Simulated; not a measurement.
# SiH₄ (singlet): PBE, r2SCAN, PBE0, B3LYP over a scan of the scale of all distances, cc-pVDZ

Aim: run SiH₄ (singlet) with these functionals over a scan of the scale of all distances, and hold them against the top wave-function level at the same points.

Program: an electronic-structure code, Gaussian basis. Level of theory: cc-pVDZ, all electrons in the functionals. These are calculated values, not measurements.

To be run: PBE, r2SCAN, PBE0, B3LYP, at 0.866; 1.000; 1.102; 1.288; 1.475; 1.743; 2.012; 2.431.

17 further runs of the same task are left out: 1 for a known fault of the program, 12 that didn't finish, 4 set aside as unsound or not needed.

**1. The geometry**

The geometry derives from a PBE0/def2-TZVP stationary point (not a proven minimum). All distances are scaled together.

5 atoms, charge 0, spin multiplicity 1.

Atoms are counted from 1 here; the program's logs count them from 0.

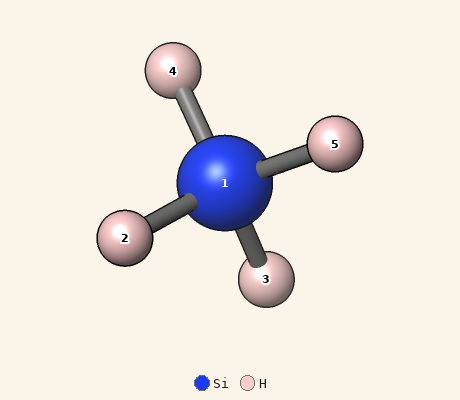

The geometry (silicon blue, hydrogen pink); atoms are numbered from 1 in the order of the file.

No dispersion term is added. B3LYP takes the VWN-RPA correlation.

The geometry shown and the zero of energy belong to the point 1.000. The yardstick, RCCSDT(Q), and other wave-function levels (R restricted, U unrestricted, valence and pair active spaces) come from earlier runs.

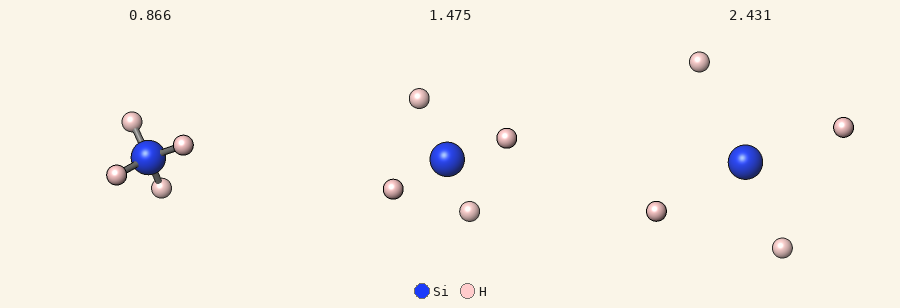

Three points of the scan; sticks are drawn by distance.

**2. PBE, 0.866**

File in.yaml:

```yaml
crystal:
  periodic: [false, false, false]
  atoms:
    - {symbol: Si, position_ang: [0.000000, 0.000000, 0.000000]}
    - {symbol: H, position_ang: [0.741166, 0.743673, 0.742015]}
    - {symbol: H, position_ang: [-0.744371, -0.739931, 0.742548]}
    - {symbol: H, position_ang: [-0.740196, 0.740893, -0.745755]}
    - {symbol: H, position_ang: [0.743401, -0.744635, -0.738808]}
basis:
  gaussian: {orbitals: cc-pVDZ}
hamiltonian: {xc: {name: PBE}}
output: {orbitals: {seedname: orbitals}}
```

Started as:

```bash
dft run in.yaml --threads 1 --pin off --events-out ev --progress --plain --max-ram 2393MiB
```

What it wrote:

```text
Functional definition: PBE
  name "PBE"
  cite "Perdew, Burke & Ernzerhof, Phys. Rev. Lett. 77, 3865 (1996) doi:10.1103/PhysRevLett.77.3865"
  parent pbe
  parameter kappa = 0.804
  parameter beta = 0.06672455060314922
  exchange = pbe_x(kappa = kappa, mu = beta*pi^2/3)
  correlation = pbe_c(beta = beta)
470 factors; their error is unknown
mean field evaluation 1: about -7934.2275 eV, gradient 1.6e1 eV
mean field evaluation 2: about -7935.0513 eV, gradient 9.0e0 eV
mean field evaluation 4: about -7935.3796 eV, gradient 1.9e-2 eV
mean field evaluation 8: about -7935.3722 eV, gradient 6.8e-5 eV
mean field -7935.37224359 eV, -291.6195511634 hartree, gradient 6.8e-5 eV, S^2 0.000000; 0 other end points of the search recorded, 0 dependent functions left out
reference -7935.37227160 eV, -291.6195521926 hartree; 9, 9 occupied and 29, 29 virtual orbitals, 470 factors
Total energy: -7935.37227160 eV, -291.6195521926 hartree
```

Run time: 0.21 s. Hardware: 1 thread of Intel Xeon Platinum 8488C, shared host.

**3. PBE, 1.000**

File in.yaml:

```yaml
crystal:
  periodic: [false, false, false]
  atoms:
    - {symbol: Si, position_ang: [0.000000, 0.000000, 0.000000]}
    - {symbol: H, position_ang: [0.855850, 0.858745, 0.856831]}
    - {symbol: H, position_ang: [-0.859551, -0.854424, 0.857445]}
    - {symbol: H, position_ang: [-0.854730, 0.855535, -0.861149]}
    - {symbol: H, position_ang: [0.858431, -0.859856, -0.853127]}
basis:
  gaussian: {orbitals: cc-pVDZ}
hamiltonian: {xc: {name: PBE}}
output: {orbitals: {seedname: orbitals}}
```

Launched as before.

What it wrote, shortened:

```text
Functional definition: PBE
  name "PBE"
  cite "Perdew, Burke & Ernzerhof, Phys. Rev. Lett. 77, 3865 (1996) doi:10.1103/PhysRevLett.77.3865"
  parent pbe
[...]
470 factors; their error is unknown
[...]
mean field -7937.68252758 eV, -291.7044525342 hartree, gradient 6.4e-6 eV, S^2 0.000000; 0 other end points of the search recorded, 0 dependent functions left out
reference -7937.68255520 eV, -291.7044535492 hartree; 9, 9 occupied and 29, 29 virtual orbitals, 470 factors
Total energy: -7937.68255520 eV, -291.7044535492 hartree
```

Wall time 0.24 s (1 thread of Intel Xeon Platinum 8488C, shared host).

**4. PBE, 1.102**

File in.yaml:

```yaml
crystal:
  periodic: [false, false, false]
  atoms:
    - {symbol: Si, position_ang: [0.000000, 0.000000, 0.000000]}
    - {symbol: H, position_ang: [0.943147, 0.946337, 0.944227]}
    - {symbol: H, position_ang: [-0.947225, -0.941575, 0.944905]}
    - {symbol: H, position_ang: [-0.941913, 0.942799, -0.948986]}
    - {symbol: H, position_ang: [0.945991, -0.947561, -0.940146]}
basis:
  gaussian: {orbitals: cc-pVDZ}
hamiltonian: {xc: {name: PBE}}
output: {orbitals: {seedname: orbitals}}
```

Same command.

What it wrote, shortened:

```text
Functional definition: PBE
  name "PBE"
  cite "Perdew, Burke & Ernzerhof, Phys. Rev. Lett. 77, 3865 (1996) doi:10.1103/PhysRevLett.77.3865"
  parent pbe
[...]
470 factors; their error is unknown
[...]
mean field -7937.22385938 eV, -291.6875967886 hartree, gradient 6.4e-5 eV, S^2 0.000000; 0 other end points of the search recorded, 0 dependent functions left out
reference -7937.22388762 eV, -291.6875978264 hartree; 9, 9 occupied and 29, 29 virtual orbitals, 470 factors
Total energy: -7937.22388762 eV, -291.6875978264 hartree
```

Run time: 0.3 s. Hardware: 1 thread of Intel Xeon Platinum 8488C, shared host.

From 1.000: +0.459 eV.

**5. PBE, 1.288**

File in.yaml:

```yaml
crystal:
  periodic: [false, false, false]
  atoms:
    - {symbol: Si, position_ang: [0.000000, 0.000000, 0.000000]}
    - {symbol: H, position_ang: [1.102335, 1.106064, 1.103598]}
    - {symbol: H, position_ang: [-1.107102, -1.100498, 1.104390]}
    - {symbol: H, position_ang: [-1.100893, 1.101929, -1.109160]}
    - {symbol: H, position_ang: [1.105659, -1.107494, -1.098827]}
basis:
  gaussian: {orbitals: cc-pVDZ}
hamiltonian: {xc: {name: PBE}}
output: {orbitals: {seedname: orbitals}}
```

The command is unchanged.

What it wrote, shortened:

```text
Functional definition: PBE
  name "PBE"
  cite "Perdew, Burke & Ernzerhof, Phys. Rev. Lett. 77, 3865 (1996) doi:10.1103/PhysRevLett.77.3865"
  parent pbe
[...]
470 factors; their error is unknown
[...]
mean field -7934.44880731 eV, -291.5856155061 hartree, gradient 3.7e-5 eV, S^2 0.000000; 0 other end points of the search recorded, 0 dependent functions left out
reference -7934.44883804 eV, -291.5856166354 hartree; 9, 9 occupied and 29, 29 virtual orbitals, 470 factors
Total energy: -7934.44883804 eV, -291.5856166354 hartree
```

It took 0.24 s on 1 thread of Intel Xeon Platinum 8488C, shared host.

From 1.000: +3.234 eV.

**6. PBE, 1.475**

File in.yaml:

```yaml
crystal:
  periodic: [false, false, false]
  atoms:
    - {symbol: Si, position_ang: [0.000000, 0.000000, 0.000000]}
    - {symbol: H, position_ang: [1.262379, 1.266649, 1.263825]}
    - {symbol: H, position_ang: [-1.267838, -1.260276, 1.264732]}
    - {symbol: H, position_ang: [-1.260727, 1.261914, -1.270195]}
    - {symbol: H, position_ang: [1.266186, -1.268287, -1.258362]}
basis:
  gaussian: {orbitals: cc-pVDZ}
magnetization: {spin_polarized: true, initial_magnetization: 0}
hamiltonian: {xc: {name: PBE}}
output: {orbitals: {seedname: orbitals}}
```

The command is unchanged.

What it wrote, shortened:

```text
Functional definition: PBE
  name "PBE"
  cite "Perdew, Burke & Ernzerhof, Phys. Rev. Lett. 77, 3865 (1996) doi:10.1103/PhysRevLett.77.3865"
  parent pbe
[...]
470 factors; their error is unknown
[...]
mean field -7931.15861921 eV, -291.4647033237 hartree, gradient 1.2e-5 eV, S^2 0.000000; 1 other end points of the search recorded, 0 dependent functions left out
reference -7931.15865464 eV, -291.4647046256 hartree; 9, 9 occupied and 29, 29 virtual orbitals, 470 factors
Total energy: -7931.15865464 eV, -291.4647046256 hartree
```

Wall time 0.57 s (1 thread of Intel Xeon Platinum 8488C, shared host).

From the report: ⟨S²⟩ of the determinant 0.000 (pure singlet: 0.00).

From 1.000: +6.524 eV.

**7. PBE, 1.743**

File in.yaml:

```yaml
crystal:
  periodic: [false, false, false]
  atoms:
    - {symbol: Si, position_ang: [0.000000, 0.000000, 0.000000]}
    - {symbol: H, position_ang: [1.491747, 1.496793, 1.493456]}
    - {symbol: H, position_ang: [-1.498197, -1.489261, 1.494527]}
    - {symbol: H, position_ang: [-1.489795, 1.491197, -1.500983]}
    - {symbol: H, position_ang: [1.496246, -1.498728, -1.487000]}
basis:
  gaussian: {orbitals: cc-pVDZ}
magnetization: {spin_polarized: true, initial_magnetization: 0}
hamiltonian: {xc: {name: PBE}}
output: {orbitals: {seedname: orbitals}}
```

The command is unchanged.

What it wrote, shortened:

```text
Functional definition: PBE
  name "PBE"
  cite "Perdew, Burke & Ernzerhof, Phys. Rev. Lett. 77, 3865 (1996) doi:10.1103/PhysRevLett.77.3865"
  parent pbe
[...]
470 factors; their error is unknown
[...]
mean field -7927.30570915 eV, -291.3231114904 hartree, gradient 6.1e-6 eV, S^2 0.539876; 12 other end points of the search recorded, 0 dependent functions left out
reference -7927.30575195 eV, -291.3231130632 hartree; 9, 9 occupied and 29, 29 virtual orbitals, 470 factors
Total energy: -7927.30575195 eV, -291.3231130632 hartree
```

Run time: 7.5 s. Hardware: 1 thread of Intel Xeon Platinum 8488C, shared host.

From the report: ⟨S²⟩ of the determinant 0.540 (pure singlet: 0.00). The determinant is far from a pure spin state, so its energy mixes those of several spin states (harmless only where they are near-degenerate, as at dissociation).

From 1.000: +10.377 eV.

**8. PBE, 2.012**

File in.yaml:

```yaml
crystal:
  periodic: [false, false, false]
  atoms:
    - {symbol: Si, position_ang: [0.000000, 0.000000, 0.000000]}
    - {symbol: H, position_ang: [1.721970, 1.727795, 1.723943]}
    - {symbol: H, position_ang: [-1.729416, -1.719101, 1.725180]}
    - {symbol: H, position_ang: [-1.719717, 1.721336, -1.732632]}
    - {symbol: H, position_ang: [1.727164, -1.730029, -1.716491]}
basis:
  gaussian: {orbitals: cc-pVDZ}
magnetization: {spin_polarized: true, initial_magnetization: 0}
hamiltonian: {xc: {name: PBE}}
output: {orbitals: {seedname: orbitals}}
```

Same command.

What it wrote, shortened:

```text
Functional definition: PBE
  name "PBE"
  cite "Perdew, Burke & Ernzerhof, Phys. Rev. Lett. 77, 3865 (1996) doi:10.1103/PhysRevLett.77.3865"
  parent pbe
[...]
470 factors; their error is unknown
[...]
mean field -7925.40585058 eV, -291.2532929756 hartree, gradient 3.5e-6 eV, S^2 2.011203; 23 other end points of the search recorded, 0 dependent functions left out
reference -7925.40590245 eV, -291.2532948820 hartree; 9, 9 occupied and 29, 29 virtual orbitals, 470 factors
Total energy: -7925.40590245 eV, -291.2532948820 hartree
```

It took 8 s on 1 thread of Intel Xeon Platinum 8488C, shared host.

From the report: ⟨S²⟩ of the determinant 2.011 (pure singlet: 0.00). The determinant is far from a pure spin state, so its energy mixes those of several spin states (harmless only where they are near-degenerate, as at dissociation).

From 1.000: +12.277 eV.

**9. PBE, 2.431**

File in.yaml:

```yaml
crystal:
  periodic: [false, false, false]
  atoms:
    - {symbol: Si, position_ang: [0.000000, 0.000000, 0.000000]}
    - {symbol: H, position_ang: [2.080571, 2.087609, 2.082955]}
    - {symbol: H, position_ang: [-2.089568, -2.077105, 2.084450]}
    - {symbol: H, position_ang: [-2.077849, 2.079805, -2.093454]}
    - {symbol: H, position_ang: [2.086846, -2.090309, -2.073952]}
basis:
  gaussian: {orbitals: cc-pVDZ}
magnetization: {spin_polarized: true, initial_magnetization: 0}
hamiltonian: {xc: {name: PBE}}
output: {orbitals: {seedname: orbitals}}
```

Launched as before.

What it wrote, shortened:

```text
Functional definition: PBE
  name "PBE"
  cite "Perdew, Burke & Ernzerhof, Phys. Rev. Lett. 77, 3865 (1996) doi:10.1103/PhysRevLett.77.3865"
  parent pbe
[...]
470 factors; their error is unknown
[...]
mean field -7924.55627947 eV, -291.2220718133 hartree, gradient 4.5e-6 eV, S^2 2.808726; 26 other end points of the search recorded, 0 dependent functions left out
reference -7924.55634139 eV, -291.2220740887 hartree; 9, 9 occupied and 29, 29 virtual orbitals, 470 factors
Total energy: -7924.55634139 eV, -291.2220740887 hartree
```

It took 9.5 s on 1 thread of Intel Xeon Platinum 8488C, shared host.

From the report: ⟨S²⟩ of the determinant 2.809 (pure singlet: 0.00). The determinant is far from a pure spin state, so its energy mixes those of several spin states (harmless only where they are near-degenerate, as at dissociation).

From 1.000: +13.126 eV.

**10. r2SCAN, 0.866**

File in.yaml:

```yaml
crystal:
  periodic: [false, false, false]
  atoms:
    - {symbol: Si, position_ang: [0.000000, 0.000000, 0.000000]}
    - {symbol: H, position_ang: [0.741166, 0.743673, 0.742015]}
    - {symbol: H, position_ang: [-0.744371, -0.739931, 0.742548]}
    - {symbol: H, position_ang: [-0.740196, 0.740893, -0.745755]}
    - {symbol: H, position_ang: [0.743401, -0.744635, -0.738808]}
basis:
  gaussian: {orbitals: cc-pVDZ}
hamiltonian: {xc: {name: r2SCAN}}
```

The command is unchanged.

What it wrote, shortened:

```text
Functional definition: r2SCAN
  name "r2SCAN"
  cite "Furness, Kaplan, Ning, Perdew & Sun, J. Phys. Chem. Lett. 11, 8208 (2020) doi:10.1021/acs.jpclett.0c02405"
  cite "Furness, Kaplan, Ning, Perdew & Sun, J. Phys. Chem. Lett. 11, 9248 (2020) doi:10.1021/acs.jpclett.0c03077"
  parent r2scan
[...]
470 factors; their error is unknown
[...]
mean field -7939.14411473 eV, -291.7581648713 hartree, gradient 2.1e-5 eV, S^2 0.000000; 0 other end points of the search recorded, 0 dependent functions left out
reference -7939.14412264 eV, -291.7581651619 hartree; 9, 9 occupied and 29, 29 virtual orbitals, 470 factors
Total energy: -7939.14412264 eV, -291.7581651619 hartree
```

Run time: 0.51 s. Hardware: 1 thread of Intel Xeon Platinum 8488C, shared host.

**11. r2SCAN, 1.000**

File in.yaml:

```yaml
crystal:
  periodic: [false, false, false]
  atoms:
    - {symbol: Si, position_ang: [0.000000, 0.000000, 0.000000]}
    - {symbol: H, position_ang: [0.855850, 0.858745, 0.856831]}
    - {symbol: H, position_ang: [-0.859551, -0.854424, 0.857445]}
    - {symbol: H, position_ang: [-0.854730, 0.855535, -0.861149]}
    - {symbol: H, position_ang: [0.858431, -0.859856, -0.853127]}
basis:
  gaussian: {orbitals: cc-pVDZ}
hamiltonian: {xc: {name: r2SCAN}}
```

Launched as before.

What it wrote, shortened:

```text
Functional definition: r2SCAN
  name "r2SCAN"
  cite "Furness, Kaplan, Ning, Perdew & Sun, J. Phys. Chem. Lett. 11, 8208 (2020) doi:10.1021/acs.jpclett.0c02405"
  cite "Furness, Kaplan, Ning, Perdew & Sun, J. Phys. Chem. Lett. 11, 9248 (2020) doi:10.1021/acs.jpclett.0c03077"
  parent r2scan
[...]
470 factors; their error is unknown
[...]
mean field -7941.30766615 eV, -291.8376739193 hartree, gradient 2.9e-5 eV, S^2 0.000000; 0 other end points of the search recorded, 0 dependent functions left out
reference -7941.30767430 eV, -291.8376742189 hartree; 9, 9 occupied and 29, 29 virtual orbitals, 470 factors
Total energy: -7941.30767430 eV, -291.8376742189 hartree
```

Run time: 0.45 s. Hardware: 1 thread of Intel Xeon Platinum 8488C, shared host.

**12. r2SCAN, 1.102**

File in.yaml:

```yaml
crystal:
  periodic: [false, false, false]
  atoms:
    - {symbol: Si, position_ang: [0.000000, 0.000000, 0.000000]}
    - {symbol: H, position_ang: [0.943147, 0.946337, 0.944227]}
    - {symbol: H, position_ang: [-0.947225, -0.941575, 0.944905]}
    - {symbol: H, position_ang: [-0.941913, 0.942799, -0.948986]}
    - {symbol: H, position_ang: [0.945991, -0.947561, -0.940146]}
basis:
  gaussian: {orbitals: cc-pVDZ}
hamiltonian: {xc: {name: r2SCAN}}
```

The command is unchanged.

What it wrote, shortened:

```text
Functional definition: r2SCAN
  name "r2SCAN"
  cite "Furness, Kaplan, Ning, Perdew & Sun, J. Phys. Chem. Lett. 11, 8208 (2020) doi:10.1021/acs.jpclett.0c02405"
  cite "Furness, Kaplan, Ning, Perdew & Sun, J. Phys. Chem. Lett. 11, 9248 (2020) doi:10.1021/acs.jpclett.0c03077"
  parent r2scan
[...]
470 factors; their error is unknown
[...]
mean field -7940.72483704 eV, -291.8162553446 hartree, gradient 5.7e-5 eV, S^2 0.000000; 0 other end points of the search recorded, 0 dependent functions left out
reference -7940.72484543 eV, -291.8162556528 hartree; 9, 9 occupied and 29, 29 virtual orbitals, 470 factors
Total energy: -7940.72484543 eV, -291.8162556528 hartree
```

It took 0.51 s on 1 thread of Intel Xeon Platinum 8488C, shared host.

From 1.000: +0.583 eV.

**13. r2SCAN, 1.288**

File in.yaml:

```yaml
crystal:
  periodic: [false, false, false]
  atoms:
    - {symbol: Si, position_ang: [0.000000, 0.000000, 0.000000]}
    - {symbol: H, position_ang: [1.102335, 1.106064, 1.103598]}
    - {symbol: H, position_ang: [-1.107102, -1.100498, 1.104390]}
    - {symbol: H, position_ang: [-1.100893, 1.101929, -1.109160]}
    - {symbol: H, position_ang: [1.105659, -1.107494, -1.098827]}
basis:
  gaussian: {orbitals: cc-pVDZ}
hamiltonian: {xc: {name: r2SCAN}}
```

Launched as before.

What it wrote, shortened:

```text
Functional definition: r2SCAN
  name "r2SCAN"
  cite "Furness, Kaplan, Ning, Perdew & Sun, J. Phys. Chem. Lett. 11, 8208 (2020) doi:10.1021/acs.jpclett.0c02405"
  cite "Furness, Kaplan, Ning, Perdew & Sun, J. Phys. Chem. Lett. 11, 9248 (2020) doi:10.1021/acs.jpclett.0c03077"
  parent r2scan
[...]
470 factors; their error is unknown
[...]
mean field -7937.72133697 eV, -291.7058787529 hartree, gradient 4.8e-6 eV, S^2 0.000000; 0 other end points of the search recorded, 0 dependent functions left out
reference -7937.72134581 eV, -291.7058790779 hartree; 9, 9 occupied and 29, 29 virtual orbitals, 470 factors
Total energy: -7937.72134581 eV, -291.7058790779 hartree
```

It took 0.45 s on 1 thread of Intel Xeon Platinum 8488C, shared host.

From 1.000: +3.586 eV.

**14. r2SCAN, 1.475**

File in.yaml:

```yaml
crystal:
  periodic: [false, false, false]
  atoms:
    - {symbol: Si, position_ang: [0.000000, 0.000000, 0.000000]}
    - {symbol: H, position_ang: [1.262379, 1.266649, 1.263825]}
    - {symbol: H, position_ang: [-1.267838, -1.260276, 1.264732]}
    - {symbol: H, position_ang: [-1.260727, 1.261914, -1.270195]}
    - {symbol: H, position_ang: [1.266186, -1.268287, -1.258362]}
basis:
  gaussian: {orbitals: cc-pVDZ}
magnetization: {spin_polarized: true, initial_magnetization: 0}
hamiltonian: {xc: {name: r2SCAN}}
```

The command is unchanged.

What it wrote, shortened:

```text
Functional definition: r2SCAN
  name "r2SCAN"
  cite "Furness, Kaplan, Ning, Perdew & Sun, J. Phys. Chem. Lett. 11, 8208 (2020) doi:10.1021/acs.jpclett.0c02405"
  cite "Furness, Kaplan, Ning, Perdew & Sun, J. Phys. Chem. Lett. 11, 9248 (2020) doi:10.1021/acs.jpclett.0c03077"
  parent r2scan
[...]
470 factors; their error is unknown
[...]
mean field -7934.21814872 eV, -291.5771389592 hartree, gradient 1.6e-5 eV, S^2 0.000000; 1 other end points of the search recorded, 0 dependent functions left out
reference -7934.21815982 eV, -291.5771393673 hartree; 9, 9 occupied and 29, 29 virtual orbitals, 470 factors
Total energy: -7934.21815982 eV, -291.5771393673 hartree
```

Wall time 1.3 s (1 thread of Intel Xeon Platinum 8488C, shared host).

From the report: ⟨S²⟩ of the determinant 0.000 (pure singlet: 0.00).

From 1.000: +7.090 eV.

**15. r2SCAN, 1.743**

File in.yaml:

```yaml
crystal:
  periodic: [false, false, false]
  atoms:
    - {symbol: Si, position_ang: [0.000000, 0.000000, 0.000000]}
    - {symbol: H, position_ang: [1.491747, 1.496793, 1.493456]}
    - {symbol: H, position_ang: [-1.498197, -1.489261, 1.494527]}
    - {symbol: H, position_ang: [-1.489795, 1.491197, -1.500983]}
    - {symbol: H, position_ang: [1.496246, -1.498728, -1.487000]}
basis:
  gaussian: {orbitals: cc-pVDZ}
magnetization: {spin_polarized: true, initial_magnetization: 0}
hamiltonian: {xc: {name: r2SCAN}}
```

Launched as before.

What it wrote, shortened:

```text
Functional definition: r2SCAN
  name "r2SCAN"
  cite "Furness, Kaplan, Ning, Perdew & Sun, J. Phys. Chem. Lett. 11, 8208 (2020) doi:10.1021/acs.jpclett.0c02405"
  cite "Furness, Kaplan, Ning, Perdew & Sun, J. Phys. Chem. Lett. 11, 9248 (2020) doi:10.1021/acs.jpclett.0c03077"
  parent r2scan
[...]
470 factors; their error is unknown
[...]
mean field -7930.49190597 eV, -291.4402020639 hartree, gradient 3.0e-5 eV, S^2 1.338911; 14 other end points of the search recorded, 0 dependent functions left out
reference -7930.49191930 eV, -291.4402025539 hartree; 9, 9 occupied and 29, 29 virtual orbitals, 470 factors
Total energy: -7930.49191930 eV, -291.4402025539 hartree
```

It took 8.5 s on 1 thread of Intel Xeon Platinum 8488C, shared host.

From the report: ⟨S²⟩ of the determinant 1.339 (pure singlet: 0.00). The determinant is far from a pure spin state, so its energy mixes those of several spin states (harmless only where they are near-degenerate, as at dissociation).

From 1.000: +10.816 eV.

(Continued in part 2 of 3.)
